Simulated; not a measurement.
MoP: single-point calculation

- system: MoP (P-6m2, 2 atoms in the cell)
- method: DFT, PBE, plane waves, PAW, no spin polarisation

The structure derives from an entry of the Crystallography Open Database. Figures and captions count atoms from 1; the log counts them from 0 in places.

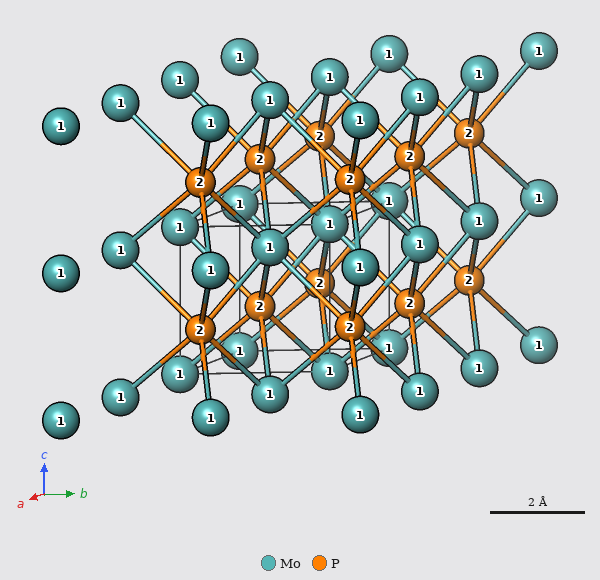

*The structure (ball-and-stick view of the cell of the calculation, repeated 3 × 2 × 2, seen slightly off an axis; atoms are numbered from 1 in the order of the input). An atom can appear more than once, as a periodic image.*

## The input
```yaml
crystal:
  lattice:
    - [3.223001712735, 2.886753471502e-11, 0.0]
    - [-1.611500856393, 2.791201359655, 0.0]
    - [0.0, 0.0, 3.1910016429]
  atoms:
    - { symbol: Mo, position: [-6.162975822039e-33, -3.700743415525e-17, 0.0] }
    - { symbol: P, position: [0.3333333333333, 0.6666666666667, 0.5] }
  symmetry: { detect: false }
basis:
  ecutwfc: 420
  ecutrho_ratio: 4
kpoints:
  mp_grid: { grid: [8, 8, 8] }
hamiltonian:
  xc: pbe
scf:
  occupations: { method: gaussian, width: 0.05 }
  mixing: { algorithm: broyden, beta: 0.5 }
  convergence: { dr2_threshold: 1.0e-09 }
output:
  forces: true
  stress: true
```

Command:
```bash
dft run input.yaml --threads 4 --pin off --max-ram 8192MiB --backend cpu --events-out ev --progress --plain --runs-dir out
```

## Log
```
Warning: output.stress: scf.convergence.dr2_threshold = 1e-9 eV is looser than the 2e-10 eV advised for a printed stress (1e-10 eV for each atom of the cell: 2). What an SCF threshold leaves in a stress goes as its square root, and in the free energy as the threshold itself, and one threshold admits the most on a small cell: of the crystals measured, under no hybrid functional and no lock of the moments, on runs that ended without the residual-converged pass, on stresses that held no estimate of that error, the worst erred by over 100 MPa in a component at 1e-7 eV an atom and by under 5 at 1e-10. Set scf.convergence.dr2_threshold to 2e-10 eV or tighter. The threshold is an SCF's pass mark: one that does not reach it within its budget of iterations ends unconverged, or closes short of it on a stop that the run arms, and scf.convergence.dr2_threshold's page says what that costs each kind of run
Engine: dft, aarch64-unknown-linux-gnu
Pseudopotentials: kind: paw
Pseudopotential: Mo, paw, valence charge 14, recommended cutoff 420 eV (normal), Mo.paw
Pseudopotential: P, paw, valence charge 5, recommended cutoff 420 eV (normal), P.paw
Functional definition: PBE
  parameter kappa = 0.804
  parameter beta = 0.06672455060314922
  exchange = pbe_x(kappa = kappa, mu = beta*pi^2/3)
  correlation = pbe_c(beta = beta)
Crystal: 2 atoms, lattice volume = 28.706 Å³
Basis set: ecut = 420 eV, 551 PW (Γ), exchange–correlation on 48×48×48 points (8 copies of the dense FFT grid, shifted against one another)
Bands: 14, of which v1, the nominal top of the filled ones, is band 10 counted from 1 (9 counted from 0)
Symmetry: 1 space group operations
k-points: 260 of 512 (time reversal used)
Non-local potential: Mo, projectors of the file, l = 0: 3, l = 1: 2, l = 2: 2, l = 3: 1
Non-local potential: P, projectors of the file, l = 0: 2, l = 1: 2, l = 2: 2
PAW form: soft (Blöchl's): semilocal exchange-correlation on the pseudo side does not see the compensation charge
PAW one-centre angular grid: Mo, 590 points (default); XC on 64 Gauss nodes
PAW one-centre angular grid: P, 110 points (default); XC on 64 Gauss nodes
Initial density: superposition of atomic densities (neutral atoms: chi_scale 0, normalization atom), corrected by the library's trained network
Initial wavefunctions: pseudopotential atomic-orbital guess
Functional: x = pbe(κ = 0.804, μ = 0.2195149727645171), c = pbe(β = 0.06672455060314922)
SCF iter   1: F=—  HF=-5713.071303 eV  |F-HF|=—  |Δ(HF+E_count)|=         —  Δρ=6.62e-3  dr2=5.16e-3  ethr=1.77e-3  ⟨swp⟩=5.4  Hψ=21485  notcnv=0
preconditioner: auto → none  [insulator: Δε(μ)=0.096 eV  Ē_g=8.828 eV  σ=0.050 eV  W_gap=0.76  n_scr=8 (ndim 8)  ℏωp=23.0 eV  f_vac=0.000  D(μ)=0.55/eV (n_scr^D=0)  ε∞_Penn≈7.8]
SCF iter   2: F=—  HF=-5713.072266 eV  |F-HF|=—  |Δ(HF+E_count)|=   9.62e-4  Δρ=3.40e-3  dr2=1.18e-3  ethr=2.72e-5  ⟨swp⟩=2.1  Hψ=7466  notcnv=0  κ⁻¹=1.0e0(r=1)
SCF iter   3: F=—  HF=-5713.072802 eV  |F-HF|=—  |Δ(HF+E_count)|=   5.37e-4  Δρ=1.89e-3  dr2=5.14e-4  ethr=6.24e-6  ⟨swp⟩=2.2  Hψ=4867  notcnv=0  κ⁻¹=2.3e-1(r=2)
SCF iter   4: F=—  HF=-5713.072946 eV  |F-HF|=—  |Δ(HF+E_count)|=   1.44e-4  Δρ=5.68e-4  dr2=2.52e-5  ethr=2.71e-6  ⟨swp⟩=2.6  Hψ=4990  notcnv=0  κ⁻¹=1.1e-2(r=3)
SCF iter   5: F=—  HF=-5713.072971 eV  |F-HF|=—  |Δ(HF+E_count)|=   2.54e-5  Δρ=2.68e-5  dr2=1.24e-7  ethr=1.33e-7  ⟨swp⟩=2.1  Hψ=4897  notcnv=0  κ⁻¹=4.9e-5(r=4)
SCF iter   6: F=—  HF=-5713.072972 eV  |F-HF|=—  |Δ(HF+E_count)|=   4.04e-7  Δρ=7.61e-6  dr2=9.22e-9  ethr=6.54e-10  ⟨swp⟩=2.4  Hψ=5628  notcnv=0  κ⁻¹=2.3e-6(r=5)
SCF iter   7: F=-5713.072972 eV  HF=-5713.072972 eV  |F-HF|=3.37e-11  |Δ(HF+E_count)|=  8.84e-10  Δρ=1.49e-6  dr2=3.12e-10  ethr=5.26e-12  ⟨swp⟩=4.8  Hψ=12434  notcnv=0
SCF 1 converged in 7 iterations: F = -5713.072972 eV  dr2 = 3.12e-10
  greatest PAW one-centre occupation: 0.998 electrons in one spin orbital (limit 2), on the Mo atom at site 0 (counted from 0), in its partial waves of l = 0
```

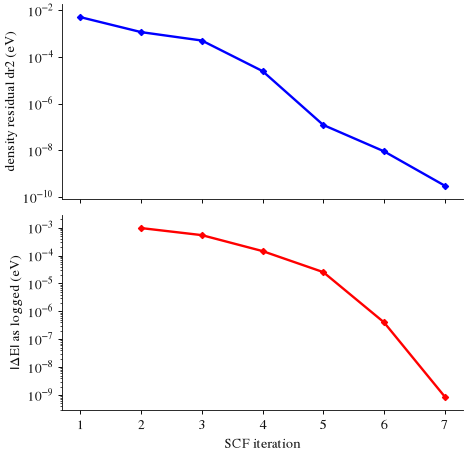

*Convergence of the self-consistent field: density residual dr2 and size of the energy change against the SCF iteration.*

The residual falls at every step.

```
SCF converged after 7 iterations
Stability not checked: this state was not tested for a lower state beside it, because the mixer in use, unlike msr1, does not test its closes by its own steps (another_mixer; see scf.mixing.algorithm and scf.lower_state_search)
Free energy (F): -5713.072972 eV
Harris-Foulkes:  -5713.072972 eV  (|F-HF|=3.37e-11)
Internal energy: -5713.072341 eV  (E = F + TS)
E sigma→0 (E₀):  -5713.072656 eV
Entropy (-TS):   -0.000631 eV (-0.315 meV/atom)
Fermi energy:    17.282982 eV
--- Per-component energies (eV) ---
  E_band       = -62.638895
  E_kinetic    = 517.437020
  E_local      = -1025.465703  (includes V_loc(G=0)·N_el)
  E_nonlocal   = 176.307146
  E_hartree    = 357.027247
  E_xc         = -247.548971
  E_vxc        = -293.278033  (∫ρ·V_xc dr)
  E_paw        = -3770.830265  (= ΣΔE_a)
  E_vpaw       = -151.694322  (= ΣTr[D̂ρ^β])
  E_aug_tail   = 0.000052  (compensation charges beyond the density's cutoff)
  E_ewald      = -1719.998868
  E_smearing   = -0.000631  (= −TS)
  E_closure    = -0.000000  (closes the sum)
  Σ components = -5713.072972   (vs F -5713.072972, Δ=0.00e0)
--- Forces (eV/Å), atoms counted from 1 ---
  atom   1  Mo    -0.00000003     0.00000002    -0.00000090
  atom   2  P     -0.00000003    -0.00000002     0.00000224
  max |Σ_I F_I| component: 1.34e-6 eV/Å
--- Stress (GPa, compression-positive) ---
        2.518997       0.000000       0.000001
        0.000000       2.518997      -0.000001
        0.000001      -0.000001       2.704256
  P = ⅓ Tr σ = 2.5807 GPa (25.807 kbar)
```

## Key numbers

```json
{"quantity": "outcome", "value": "converged"}
{"quantity": "space group (tolerance 0.01 Å)", "value": "P-6m2 (187)"}
{"quantity": "electrons treated", "value": "19"}
{"quantity": "free energy", "value": "−5713.0730 eV"}
{"quantity": "Fermi energy", "value": "17.283 eV"}
{"quantity": "pressure", "value": "2.58 GPa"}
{"quantity": "largest force (length of the vector)", "value": "under 0.001 eV/Å"}
{"quantity": "hardware", "value": "4 threads of Arm Neoverse V2, 24 GiB of memory available, shared host"}
{"quantity": "wall time", "value": "1.8 s (CPU time 6.9 s)"}
{"quantity": "peak memory", "value": "0.4 GiB"}
```

## Notes

Settings chosen away from the usual ones: crystal.symmetry = {"detect": false}, scf.mixing.algorithm = "broyden", scf.mixing.beta = 0.5, scf.convergence.dr2_threshold = 1e-09. The program warns: the SCF threshold is looser than advised for the printed stress.
